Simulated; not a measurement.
# The crystal structure of K₂ZnBr₄

K₂ZnBr₄ (space group P2₁, No. 4), a = 7.229 Å, b = 7.467 Å, c = 8.977 Å and β = 108.5°. The picture shows the structure after relaxing cell and atoms with PBEsol.

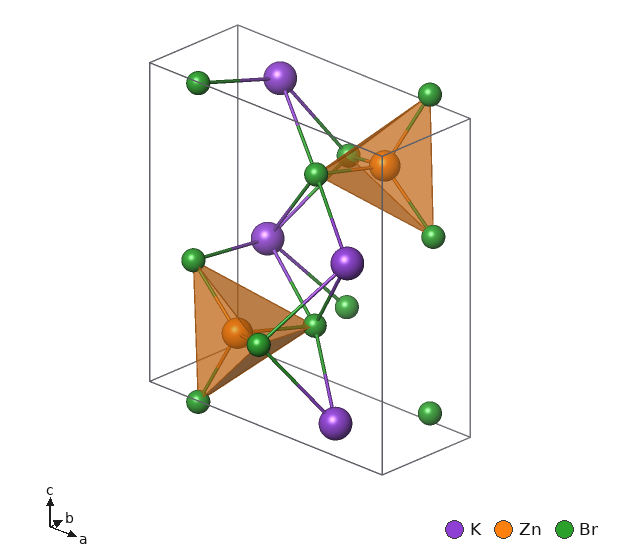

The Zn atoms sit inside the shaded polyhedra. Thin lines mark the conventional cell. Atoms beyond the cell are drawn where they complete the neighbours of those inside.

Around each K lie seven Br, 3.25–3.47 Å away. Each Zn has four Br neighbours, 2.39–2.42 Å away, at the corners of a tetrahedron. No two ZnBr₄ tetrahedra have an atom in common. Taken together, the bonds run through the whole crystal in three dimensions.

With 2 formula units in a cell of 459.5 Å³ the density is 3.35 g/cm³. Whether K₂ZnBr₄ takes this structure at room conditions isn't tested here.

Measured cost: 7.1 min on 1 thread of Arm Neoverse V2, shared host (cell relaxation, PBEsol, K2ZnBr4, 14 atoms, k-mesh 4×4×3, cutoff 420 eV).
